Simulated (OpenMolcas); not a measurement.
# Multiconfigurational calculation for Br⁶⁺

- system: Br⁶⁺.
- method: state-averaged SS-CASPT2, IPEA shift 0.25, imaginary shift 0.1 hartree, closed shells 3d correlated, active space 1 electron in the shells 4s 4p, basis ANO-R3, X2C scalar Hamiltonian, spin-orbit coupling by RASSI with atomic mean-field integrals (OpenMolcas)

The input:
```
&GATEWAY
Coord
1

Br 0.0 0.0 0.0
Basis=ANO-R3
Group=XYZ
NoMove
AngMom=0.0 0.0 0.0
AMFI
&SEWARD
&RASSCF
FileOrb=start.orb
Symmetry=1
Spin=2
nActEl=1 0 0
Inactive=8 6
Ras2=1 3
CIRoot=1 1 1
SDav=1
CIMx=300
Iter=120 100
PrWF=0.3
OrbListing=Nothing
MaxOrb=0
Atom
>>> COPY $Project.JobIph JOB001
&RASSCF
FileOrb=start.orb
Symmetry=2
Spin=2
nActEl=1 0 0
Inactive=8 6
Ras2=1 3
CIRoot=3 3 1
SDav=3
CIMx=300
Iter=120 100
PrWF=0.3
OrbListing=Nothing
MaxOrb=0
Atom
>>> COPY $Project.JobIph JOB002
&RASSI
NrOfJobIphs=2 1 3
1
1 2 3
IphNames
JOB001
JOB002
EJob
SpinOrbit
DIPRint=1.0
SOCoupling=1000.0
Subsets=2
MEES
Property=10
'ANGMOM' 1 'ANGMOM' 2 'ANGMOM' 3 'MLTPL  1' 1 'MLTPL  1' 2 'MLTPL  1' 3
'AMFI' 1 'AMFI' 2 'AMFI' 3 'MLTPL  2' 6
SOProperty=3
'ANGMOM' 1 'ANGMOM' 2 'ANGMOM' 3
>>> COPY JOB001 $Project.JobIph
&CASPT2
Multistate=1 1
Frozen=3 6
IPEA=0.25
Imaginary=0.1
MaxIter=60
WThr=0.0 0.3 0.05
PrWF=0.5
NoMix
>>> COPY JOB002 $Project.JobIph
&CASPT2
Multistate=3 1 2 3
Frozen=3 6
IPEA=0.25
Imaginary=0.1
MaxIter=60
WThr=0.0 0.3 0.05
PrWF=0.5
NoMix
```

The file start.orb holds starting orbitals from an earlier step. A driver script formed the levels outside the program, from RASSI's spin-orbit matrix and the CASPT2 energies (for multi-state variants, the effective Hamiltonian), averaged over the components of each term or state. The log and the time are those of the CASPT2 step.

Hardware: 1 CPU thread, shared host.

The program's output (extracts):
```
--- CASPT2 ---
Orbital specifications:
      -----------------------

      Symmetry species                           1   2
                                                ag  au
      Frozen orbitals                            3   6
      Inactive orbitals                          5   0
      Active orbitals                            1   3
      Secondary orbitals                        41  37
      Deleted orbitals                           0   0
      Number of basis functions                 50  46
Type of calculation                        SS-CASPT2
      Fock operator                              state-specific
      IPEA shift                                 0.25
      Real shift                                 0.00
      Imaginary shift                            0.10
      The input orbitals will be transformed to quasi-canonical
Reference energy:       -2595.1075099531
      E2 (Non-variational):      -0.4376916396
      Shift correction:          -0.0000126760
      E2 (Variational):          -0.4377043156
      Total energy:           -2595.5452142687
      Residual norm:              0.0000001529
      Reference weight:           0.98010
      Contributions to the CASPT2 correlation energy
      Active & Virtual Only:         -0.0000000000
      One Inactive Excited:          -0.0376662691
      Two Inactive Excited:          -0.4000253705
::    CASPT2 Root  1     Total energy:  -2595.54521427
--- CASPT2 ---
Orbital specifications:
      -----------------------

      Symmetry species                           1   2
                                                ag  au
      Frozen orbitals                            3   6
      Inactive orbitals                          5   0
      Active orbitals                            1   3
      Secondary orbitals                        41  37
      Deleted orbitals                           0   0
      Number of basis functions                 50  46
Type of calculation                        MS-CASPT2
      Fock operator                              state-specific
      IPEA shift                                 0.25
      Real shift                                 0.00
      Imaginary shift                            0.10
      The input orbitals will be transformed to quasi-canonical
Reference energy:       -2594.5050578444
      E2 (Non-variational):      -0.4307202562
      Shift correction:          -0.0000127389
      E2 (Variational):          -0.4307329952
      Total energy:           -2594.9357908395
      Residual norm:              0.0000009504
      Reference weight:           0.98053
      Contributions to the CASPT2 correlation energy
      Active & Virtual Only:         -0.0000000000
      One Inactive Excited:          -0.0316487277
      Two Inactive Excited:          -0.3990715285
Reference energy:       -2594.5050578444
      E2 (Non-variational):      -0.4307202562
      Shift correction:          -0.0000127389
      E2 (Variational):          -0.4307329952
      Total energy:           -2594.9357908395
      Residual norm:              0.0000009504
      Reference weight:           0.98053
      Contributions to the CASPT2 correlation energy
      Active & Virtual Only:         -0.0000000000
      One Inactive Excited:          -0.0316487277
      Two Inactive Excited:          -0.3990715285
::    CASPT2 Root  1     Total energy:  -2594.93579084
::    CASPT2 Root  2     Total energy:  -2594.93579084
::    CASPT2 Root  3     Total energy:  -2594.93579084
::    MS-CASPT2 Root  1     Total energy:  -2594.93579084
::    MS-CASPT2 Root  2     Total energy:  -2594.93579084
::    MS-CASPT2 Root  3     Total energy:  -2594.93579084
```

Spin-orbit levels, grouped by J and assigned:

```
Configuration   Level  E (eV)  LS purity (%)  Landé g
           4s   ²S₁/₂       0            100    2.002
           4p  ²P°₁/₂   16.04            100    0.666
           4p  ²P°₃/₂   16.85            100    1.334
```

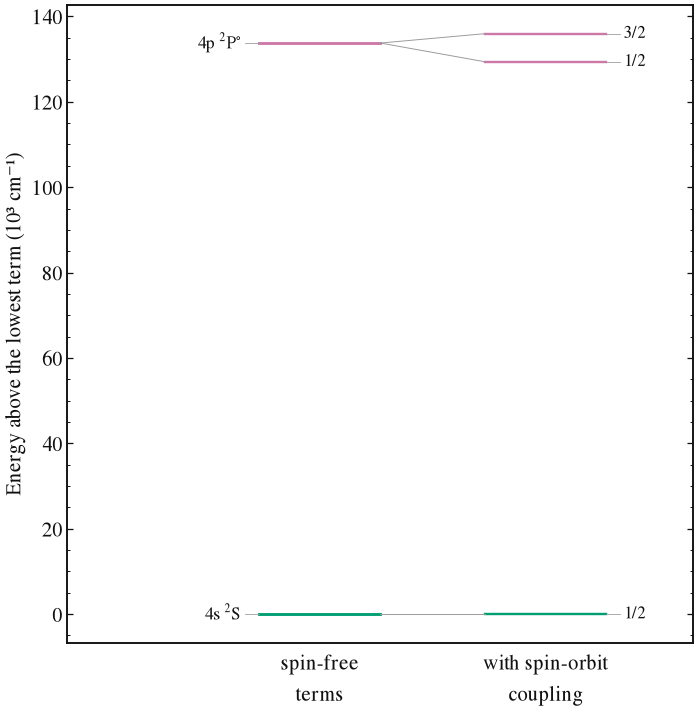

**Figure 1.** Terms of Br⁶⁺ (bromine, Z = 35) without and with spin-orbit coupling; numbers at the right are J. 4s ²S (at 0) gives the one level J = 1/2; 4p ²P° (at 134,000 cm⁻¹) splits over 6,570 cm⁻¹ into J = 1/2, 3/2 from the bottom up (normal). The ground level lies 0 below the lowest term.

Results in brief:

```
                                 quantity                    value
                                  outcome                converged
                             lowest level                 4s ²S₁/₂
                      first excited level  4p ²P°₁/₂, 129,371 cm⁻¹
      energy of the lowest spin-free term      −2595.54521 hartree
    energy of the lowest spin-orbit level      −2595.54521 hartree
                CASPT2 correlation energy          −0.4377 hartree
largest spread among components of a term                 0.0 cm⁻¹
                  lowest reference weight                    0.980
                                wall time                    1.6 s
```

Remarks:

The run is of multi-state type; this report uses its single-state energies.
